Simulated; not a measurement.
**Run report: Si$_{16}$O$_{31}$F (charge +1), single-point calculation (part 1 of 2)**

Si$_{16}$O$_{31}$F (defect cell, 48 atoms in the cell, total charge +1), computed with DFT PBE, scalar-relativistic, plane waves, PAW, spin-polarised.

The structure derives from an entry of the Crystallography Open Database.

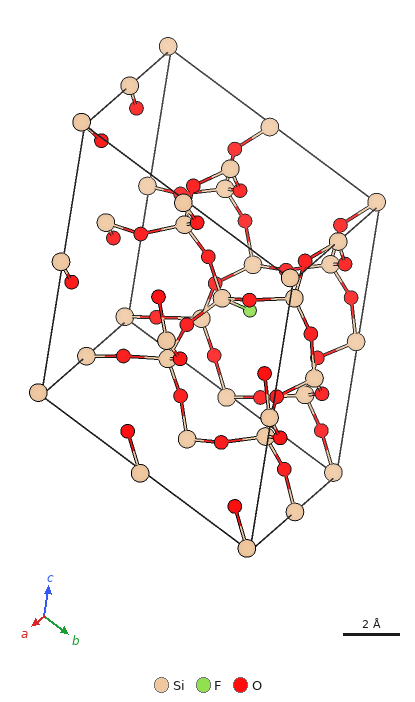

The input geometry (ball-and-stick view of the cell of the calculation, seen slightly off an axis). An atom can appear more than once, as a periodic image. Near neighbours in the periodic cell (some may lie outside the picture): Si has 4 O at 1.61 to 1.64 Å; Si has 1 F at 1.61 Å and 3 O at 1.61 to 1.62 Å; Si has 3 O at 1.65 Å; F has 1 Si at 1.61 Å; O has 2 Si at 1.61 to 1.65 Å.

### Input
```yaml
crystal:
  lattice:
    - [9.4962, 0.0, 0.0]
    - [0.0, 9.4962, 0.0]
    - [-4.7481, -4.7481, 7.488]
  atoms:
    - { symbol: Si, position: [0.0159608875, -0.0100762865, 0.0095591199] }
    - { symbol: Si, position: [-0.008349737, -0.010382271, 0.4861269487] }
    - { symbol: Si, position: [0.5060253876, 0.0005113599, 0.5011195004] }
    - { symbol: Si, position: [0.4913110068, 0.0037907689, 0.0050235682] }
    - { symbol: Si, position: [-0.0185716195, 0.4922511722, 0.4814727256] }
    - { symbol: Si, position: [0.0036229088, 0.4772215618, -0.0114989707] }
    - { symbol: Si, position: [0.4898043231, 0.4915838011, -0.0211962368] }
    - { symbol: Si, position: [0.5202046055, 0.5541087247, 0.5444555892], spin: 0.2 }
    - { symbol: Si, position: [0.1253563368, 0.3538702492, 0.2427945677], spin: 0.11 }
    - { symbol: Si, position: [0.1169857379, 0.3639889799, 0.7263555616] }
    - { symbol: Si, position: [0.6273149785, 0.3771742967, 0.7444565449] }
    - { symbol: Si, position: [0.6021909541, 0.3893461809, 0.2484826217] }
    - { symbol: Si, position: [0.1159412776, 0.8667399742, 0.7365580209] }
    - { symbol: Si, position: [0.1257594, 0.8504840136, 0.2469650435] }
    - { symbol: Si, position: [0.6168155418, 0.8662767569, 0.240053746] }
    - { symbol: Si, position: [0.655034951, 0.9068958129, 0.7856053879] }
    - { symbol: F, position: [0.3655881867, 0.6328062225, 0.5009057619], spin: 0.05 }
    - { symbol: O, position: [0.3043356112, 0.4886963196, 0.8444201543] }
    - { symbol: O, position: [0.8198789927, 0.4910195657, 0.8716190506] }
    - { symbol: O, position: [0.7943779412, 0.5033130793, 0.368229547] }
    - { symbol: O, position: [0.3051005899, 0.9890212949, 0.861163311] }
    - { symbol: O, position: [0.3106356919, 0.9809496787, 0.3782976692] }
    - { symbol: O, position: [0.8044819718, 0.9894840372, 0.3586591914] }
    - { symbol: O, position: [0.8420899493, 1.0321097546, 0.9167211609] }
    - { symbol: O, position: [0.1561883774, 0.1704197062, 0.1509235543], spin: 0.2 }
    - { symbol: O, position: [0.1157714033, 0.1760217828, 0.5991224046] }
    - { symbol: O, position: [0.6126149754, 0.1913995804, 0.598854628] }
    - { symbol: O, position: [0.6012942089, 0.1970431356, 0.1479181637] }
    - { symbol: O, position: [0.1095318713, 0.6784378208, 0.6047952805] }
    - { symbol: O, position: [0.1346435821, 0.6635725582, 0.1324478629] }
    - { symbol: O, position: [0.6149734406, 0.679667292, 0.1101768622] }
    - { symbol: O, position: [0.6758690181, 0.7223054944, 0.6782161894], spin: 0.2 }
    - { symbol: O, position: [0.0377898185, 0.3608548161, 0.3527236546], spin: 0.2 }
    - { symbol: O, position: [0.0646397722, 0.3615951883, 0.8574948518] }
    - { symbol: O, position: [0.5623923993, 0.367673777, 0.8644180777] }
    - { symbol: O, position: [0.5282515131, 0.4237076846, 0.3741834286], spin: 0.2 }
    - { symbol: O, position: [0.0576095502, 0.8638919739, 0.8635642002] }
    - { symbol: O, position: [0.0529899407, 0.8544784549, 0.3658480525] }
    - { symbol: O, position: [0.5651089859, 0.8697376144, 0.3746052746] }
    - { symbol: O, position: [0.5811724037, 0.9036336258, 0.9007867045] }
    - { symbol: O, position: [-0.0056544742, 0.3919891696, 0.0919874715], spin: 0.05 }
    - { symbol: O, position: [-0.0146079141, 0.4292132732, 0.6083192036] }
    - { symbol: O, position: [0.5112638438, 0.4641910094, 0.6435088168], spin: 0.2 }
    - { symbol: O, position: [0.4800863101, 0.4306266063, 0.1008535485] }
    - { symbol: O, position: [-0.0067131767, 0.93855136, 0.620304072] }
    - { symbol: O, position: [0.0029935338, 0.9053081639, 0.1123454446] }
    - { symbol: O, position: [0.4840418584, 0.926338567, 0.1164414729] }
    - { symbol: O, position: [0.534887504, 0.9638613555, 0.6527501128] }
magnetization:
  spin_polarized: true
total_charge: 1
basis:
  ecutwfc: 420
  fft_grid_basis: typed
kpoints:
  mp_grid: { grid: [2, 2, 2] }
hamiltonian:
  xc: pbe
  pseudopotentials: { kind: paw }
scf:
  occupations: { method: gaussian, width: 0.05 }
output:
  forces: true
  stress: false
  eigenvalues: true
  bader: true
  write_density: true
  volumetric_format: npy
  populations: true
```

Machine: 4 threads of Arm Neoverse V1, 24 GiB of memory available, shared host.

Command:
```bash
dft run input.yaml --threads 4 --pin off --max-ram 10240MiB --backend cpu --events-out ev --progress --plain --runs-dir out
```

### Log
```
Engine: dft, aarch64-unknown-linux-gnu
Pseudopotentials: kind: paw
Pseudopotential: Si, paw, valence charge 4, recommended cutoff 420 eV (normal), Si.paw
Pseudopotential: F, paw, valence charge 7, recommended cutoff 420 eV (normal), F.paw
Pseudopotential: O, paw, valence charge 6, recommended cutoff 420 eV (normal), O.paw
Functional definition: PBE
  parameter kappa = 0.804
  parameter beta = 0.06672455060314922
  exchange = pbe_x(kappa = kappa, mu = beta*pi^2/3)
  correlation = pbe_c(beta = beta)
Crystal: 48 atoms, lattice volume = 675.251 Å³
Basis set: ecut = 420 eV, 13185 PW (Γ), exchange–correlation on 128×128×144 points (8 copies of the dense FFT grid, shifted against one another)
Bands: 177, of which v1, the nominal top of the filled ones, is band 128 counted from 1 (127 counted from 0)
Symmetry: 1 space group operations
Space group: P1 (ITA 1), of the structure as read, at distance tolerance 8.8e-5 Å
Magnetic group: BNS 1.1 (UNI 1), of the structure as read, at distance tolerance 8.8e-5 Å
k-points: 8
Non-local potential: Si, projectors of the file, l = 0: 2, l = 1: 2, l = 2: 2
Non-local potential: F, projectors of the file, l = 0: 2, l = 1: 2, l = 2: 1
Non-local potential: O, projectors of the file, l = 0: 2, l = 1: 2, l = 2: 1
PAW form: soft (Blöchl's): semilocal exchange-correlation on the pseudo side does not see the compensation charge
PAW one-centre angular grid: Si, 110 points (default); XC on 64 Gauss nodes
PAW one-centre angular grid: F, 110 points (default); XC on 64 Gauss nodes
PAW one-centre angular grid: O, 110 points (default); XC on 64 Gauss nodes
Initial density: superposition of atomic densities (chi_scale 0.1, normalization cell, long waves kept (reshape's long-wave potential 0.31 eV rms))
Starting moments: Σ|m| = 1.41 μB on 9 of 48 sites
Initial wavefunctions: pseudopotential atomic-orbital guess
Functional: x = pbe(κ = 0.804, μ = 0.2195149727645171), c = pbe(β = 0.06672455060314922)
SCF iter   1: F=—  HF=-28661.669505 eV  |F-HF|=—  |Δ(HF+E_count)|=         —  Δρ=6.93e-2 (↑6.63e-2 ↓6.93e-2)  dr2=1.20e2  dr2_m=1.72e-1  M=0.000 μB ∫|m|=0.164 μB  β_m=0.30  ethr=3.10e-3  ⟨swp⟩=6.0  Hψ=12435  notcnv=0  defer=219
preconditioner: auto → Resta (q_TF=auto, 2.321 Å⁻¹)  ε∞=2.6  [insulator: Δε(μ)=2.628 eV  Ē_g=17.826 eV  σ=0.050 eV  W_gap=1.00  n_scr=144 (ndim 8)  ℏωp=22.9 eV  f_vac=0.096  D(μ)=0.00/eV (n_scr^D=0)  ε∞_Penn≈2.6]
spin=Collinear: Resta preconditioning applied to the charge; magnetization (m = ρ↑ − ρ↓) channel mixes plain (no charge-response kernel on spin).
SCF iter   2: F=—  HF=-28632.339351 eV  |F-HF|=—  |Δ(HF+E_count)|=    2.93e1  Δρ=2.98e-2 (↑2.81e-2 ↓2.98e-2)  dr2=2.40e1  dr2_m=8.81e-2  M=0.000 μB ∫|m|=0.129 μB  β_m=0.30  ethr=3.10e-3  ⟨swp⟩=3.0  Hψ=5536  notcnv=0  defer=672
SCF iter   3: F=—  HF=-28626.723730 eV  |F-HF|=—  |Δ(HF+E_count)|=    5.62e0  Δρ=1.61e-2 (↑1.61e-2 ↓1.56e-2)  dr2=3.75e0  dr2_m=4.65e-2  M=0.000 μB ∫|m|=0.103 μB  β_m=0.30  ethr=3.10e-3  ⟨swp⟩=3.4  Hψ=5345  notcnv=0  defer=687
SCF iter   4: F=—  HF=-28626.293593 eV  |F-HF|=—  |Δ(HF+E_count)|=   4.30e-1  Δρ=7.97e-3 (↑7.97e-3 ↓7.57e-3)  dr2=8.40e-1  dr2_m=2.47e-2  M=0.000 μB ∫|m|=0.080 μB  β_m=0.30  ethr=1.47e-3  ⟨swp⟩=3.1  Hψ=3441  notcnv=0  defer=696
SCF iter   5: F=—  HF=-28626.281292 eV  |F-HF|=—  |Δ(HF+E_count)|=   1.23e-2  Δρ=2.31e-3 (↑1.88e-3 ↓2.31e-3)  dr2=5.72e-2  dr2_m=1.31e-2  M=0.000 μB ∫|m|=0.062 μB  β_m=0.30  ethr=3.28e-4  ⟨swp⟩=4.0  Hψ=4881  notcnv=0  defer=700
SCF iter   6: F=—  HF=-28626.305998 eV  |F-HF|=—  |Δ(HF+E_count)|=   2.47e-2  Δρ=1.32e-3 (↑1.32e-3 ↓1.14e-3)  dr2=8.14e-3  dr2_m=7.10e-3  M=0.000 μB ∫|m|=0.048 μB  β_m=0.30  ethr=2.23e-5  ⟨swp⟩=2.8  Hψ=5040  notcnv=0  defer=700
SCF iter   7: F=—  HF=-28626.312918 eV  |F-HF|=—  |Δ(HF+E_count)|=   6.92e-3  Δρ=8.63e-4 (↑8.63e-4 ↓8.31e-4)  dr2=2.12e-3  dr2_m=3.87e-3  M=0.000 μB ∫|m|=0.037 μB  β_m=0.30  ethr=3.18e-6  ⟨swp⟩=2.5  Hψ=4178  notcnv=0  defer=700
Mixer restart at iter 7: flushing history
spin-set hold released at iteration 7 (site moments contracting): the magnetisation degrees of freedom join the quasi-Newton model from the next iteration; the mixer history was flushed
SCF iter   8: F=—  HF=-28626.314257 eV  |F-HF|=—  |Δ(HF+E_count)|=   1.34e-3  Δρ=6.32e-4 (↑6.32e-4 ↓6.16e-4)  dr2=1.11e-3  dr2_m=2.12e-3  M=0.000 μB ∫|m|=0.029 μB  β_m=0.65  ethr=8.30e-7  ⟨swp⟩=1.5  Hψ=2160  notcnv=0  defer=700
SCF iter   9: F=—  HF=-28626.316337 eV  |F-HF|=—  |Δ(HF+E_count)|=   2.08e-3  Δρ=7.17e-5 (↑7.17e-5 ↓6.24e-5)  dr2=7.71e-5  dr2_m=1.23e-5  M=0.000 μB ∫|m|=0.005 μB  β_m=0.68  ethr=4.35e-7  ⟨swp⟩=2.1  Hψ=4159  notcnv=0  defer=700
SCF iter  10: F=—  HF=-28626.317102 eV  |F-HF|=—  |Δ(HF+E_count)|=   7.66e-4  Δρ=3.76e-5 (↑3.08e-5 ↓3.76e-5)  dr2=2.21e-5  dr2_m=1.45e-6  M=0.000 μB ∫|m|=0.002 μB  β_m=0.66  ethr=3.01e-8  ⟨swp⟩=2.2  Hψ=4496  notcnv=0  defer=700
SCF iter  11: F=—  HF=-28626.317109 eV  |F-HF|=—  |Δ(HF+E_count)|=   6.12e-6  Δρ=1.05e-5 (↑1.05e-5 ↓9.26e-6)  dr2=1.80e-6  dr2_m=1.63e-7  M=0.000 μB ∫|m|=0.001 μB  β_m=0.70  ethr=8.63e-9  ⟨swp⟩=2.0  Hψ=3970  notcnv=0  defer=700
SCF iter  12: F=—  HF=-28626.317110 eV  |F-HF|=—  |Δ(HF+E_count)|=   1.16e-6  Δρ=4.00e-6 (↑4.00e-6 ↓3.92e-6)  dr2=3.79e-7  dr2_m=1.98e-8  M=0.000 μB ∫|m|=0.000 μB  β_m=0.69  ethr=7.04e-10  ⟨swp⟩=2.1  Hψ=4123  notcnv=0  defer=700
SCF iter  13: F=—  HF=-28626.317110 eV  |F-HF|=—  |Δ(HF+E_count)|=   1.71e-7  Δρ=1.16e-6 (↑1.16e-6 ↓1.08e-6)  dr2=2.41e-8  dr2_m=2.11e-9  M=0.000 μB ∫|m|=0.000 μB  β_m=0.70  ethr=3.91e-11  ⟨swp⟩=17.9  Hψ=20041  notcnv=0
SCF iter  14: F=—  HF=-28626.317110 eV  |F-HF|=—  |Δ(HF+E_count)|=   1.39e-8  Δρ=5.21e-7 (↑4.75e-7 ↓5.21e-7)  dr2=3.80e-9  dr2_m=6.46e-10  M=0.000 μB ∫|m|=0.000 μB  β_m=0.72  ethr=9.42e-12  ⟨swp⟩=3.0  Hψ=6701  notcnv=0
SCF iter  15: F=-28626.317110 eV  HF=-28626.317110 eV  |F-HF|=1.09e-10  |Δ(HF+E_count)|=   2.73e-9  Δρ=2.42e-7 (↑2.42e-7 ↓2.14e-7)  dr2=8.08e-10  dr2_m=1.16e-10  M=0.000 μB ∫|m|=0.000 μB  ethr=1.48e-12  ⟨swp⟩=2.6  Hψ=5198  notcnv=0
SCF 1 converged in 15 iterations: F = -28626.317110 eV  dr2 = 8.08e-10
  greatest PAW one-centre occupation: 0.934 electrons in one spin orbital (limit 2), on the F atom at site 16 (counted from 0), in its partial waves of l = 0
```

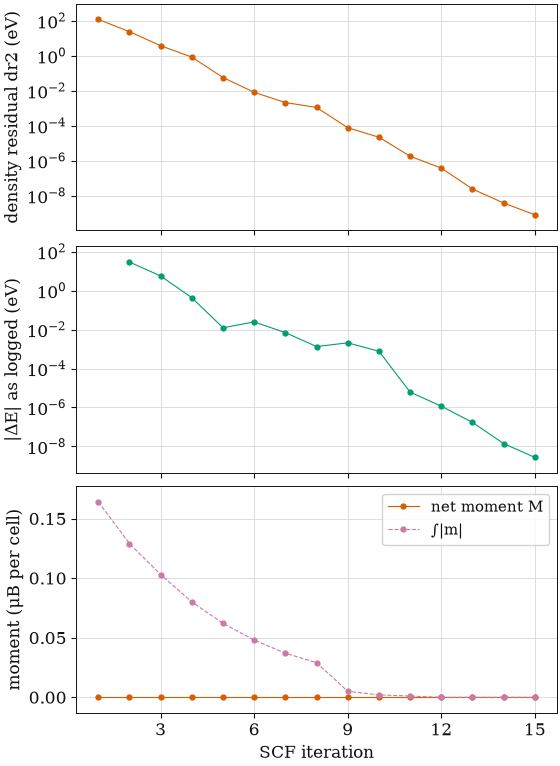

Convergence of the self-consistent field: density residual dr2, size of the energy change and magnetic moment against the SCF iteration. The residual falls at every step. The net moment stays at 0.0 μB per cell, and ∫|m| falls to zero.

```
WARN: the starting moments were not kept: the SCF closed with an absolute magnetisation of 1.7e-5 μB, where they sum to 1.41 μB in size (9 sites). That is at most 0.1 of that sum. Measured as dr2_m measures the in/out step, that magnetisation stands 2.6e-11 eV from none, at or under the dr2_threshold of 1.0e-7 eV: it is no larger than a step whose dr2_m would equal this threshold. The system may hold no moment; this SCF shows only that its start led to no more than that. To try another start: raise the starting moments (crystal.atoms[].spin, magnetization.per_species, magnetization.initial_magnetization, or on a non-collinear deck that types none of these the spinor_matrix: blocks that start its atoms; where the total moment is fixed, keep their sum and leave initial_magnetization as it is; typed ones take the place of any that the run laid by itself, positive ones on a crystal's lanthanoids without a Hubbard term where scf.initial_density.shell_occupations: [] is typed) or, if the notice of its spin-set hold's release reads "site moments contracting" or "site moments show no strong build", lengthen the hold (scf.mixing.spin_hold: { on: { confirm: 4 } }). Each may lead to a state that holds a moment. A second SCF, from the converged charge density, with the starting moments and any scf.initial_density.shell_occupations laid on it anew, would have followed, and was not run: the deck does not ask for one (magnetization.retry_lost_moments is false, the default). To let it run, set magnetization.retry_lost_moments: true and run the deck again, where that key's refused combinations let it; where memory then withholds it, that run's warning says so.
SCF converged after 15 iterations
Magnetization: 0.0000 μB (128.0000 up, 128.0000 down)
Absolute magnetization: 0.0000 μB (∫|ρ↑−ρ↓|, with the PAW one-centre terms)
Spin contamination: 0.0000 ħ² per cell (⟨S²⟩ above its minimum at these occupations)
Per-site moments (μB) at R_I (Å): [(6.227602867580543e-8, 0.6694734484843062), (7.145761368056623e-9, 0.6713981340939918), (4.2707190466819035e-9, 0.6680059154314755), (7.751601979296213e-9, 0.6672721546223147), (4.514668716591129e-8, 0.6713805407979657), (2.4303264317657695e-8, 0.6687340418910541), (7.224754484787337e-9, 0.6687516776184242), (5.9139422763146285e-8, 0.6642923833440271), (-1.6788875093665038e-7, 0.6790589573618396), (2.761246529244919e-9, 0.6695526292301603), (9.106893969413429e-8, 0.6695665179457412), (8.15379306357748e-8, 0.6658860099056273), (-3.6010364728391224e-10, 0.6702360486166156), (1.3646317310762095e-9, 0.6686170325458262), (7.34400699567894e-9, 0.670205298841546), (9.669572535086657e-8, 0.6671815157104669), (6.779719085298406e-7, 0.6661608299431352), (8.403587456430342e-9, 0.6711203246324284), (9.866560202458393e-8, 0.6695665179457412), (1.7824514105670219e-7, 0.671071517816228), (6.988464928249503e-9, 0.6693157256815467), (8.373556565590213e-9, 0.6680059154314755), (5.4335911284744555e-9, 0.6706014315567117), (9.687964220148319e-8, 0.6671815157104669), (-1.241323205841291e-6, 0.6707546229765701), (5.021191172606148e-9, 0.6715125116600171), (1.8834431997735428e-8, 0.6707462290043923), (1.7409829950768725e-8, 0.6658860099056273), (3.362102030184836e-8, 0.6707267424411265), (3.958397029147138e-8, 0.6709572171364019), (5.9952535627613205e-9, 0.6699447454639827), (-1.2500008898159628e-6, 0.6701971586376012), (-1.5420742151274884e-7, 0.6713805407979657), (2.1549391097386798e-8, 0.6692640989140296), (2.7532392170266448e-8, 0.6713859844403263), (-1.2764242356559814e-6, 0.6642923833440271), (1.354285989044352e-7, 0.6694734484843062), (1.3958214651064269e-8, 0.6709910813950661), (8.71236182285511e-9, 0.6725444469016111), (5.034683662612279e-8, 0.6696177570630905), (-1.1591666856665553e-7, 0.6687340418910541), (9.58899766052539e-8, 0.67127178848762), (-1.315834365332699e-6, 0.666654611717694), (3.181182745298968e-8, 0.6685647404131226), (-1.1669300193343153e-9, 0.6720981752903481), (6.531830031906672e-8, 0.6694795731636641), (1.0608394047278608e-8, 0.6715298429308707), (9.443888302767773e-8, 0.6680641563019233)]
Free energy (F): -28626.317110 eV
Harris-Foulkes:  -28626.317110 eV  (|F-HF|=1.09e-10)
Internal energy: -28626.317110 eV  (E = F + TS)
E sigma→0 (E₀):  -28626.317110 eV
Fermi energy:    2.174041 eV
--- Per-component energies (eV) ---
  E_band       = -1384.470567
  E_kinetic    = 6438.096637
  E_local      = -17644.268858  (includes V_loc(G=0)·N_el)
  E_nonlocal   = 1942.762431
  E_hartree    = 6456.203112
  E_xc         = -3261.918578
  E_vxc        = -3785.373186  (∫ρ·V_xc dr)
  E_paw        = -13335.407644  (= ΣΔE_a)
  E_vpaw       = -1248.174544  (= ΣTr[D̂ρ^β])
  E_aug_tail   = 0.081996  (compensation charges beyond the density's cutoff)
  E_ewald      = -9221.866206
  E_smearing   = -0.000000  (= −TS)
  E_closure    = 0.000000  (closes the sum)
  E_deformation_potential = 10.643671  (in the stress; not in F)
  Σ components = -28626.317110   (vs F -28626.317110, Δ=0.00e0)
```

Timing: the run behind this (48 atoms in its input) took 3.6 min (wall time) on 4 threads of Arm Neoverse V1. The machine was shared with other jobs. The program was a development build.
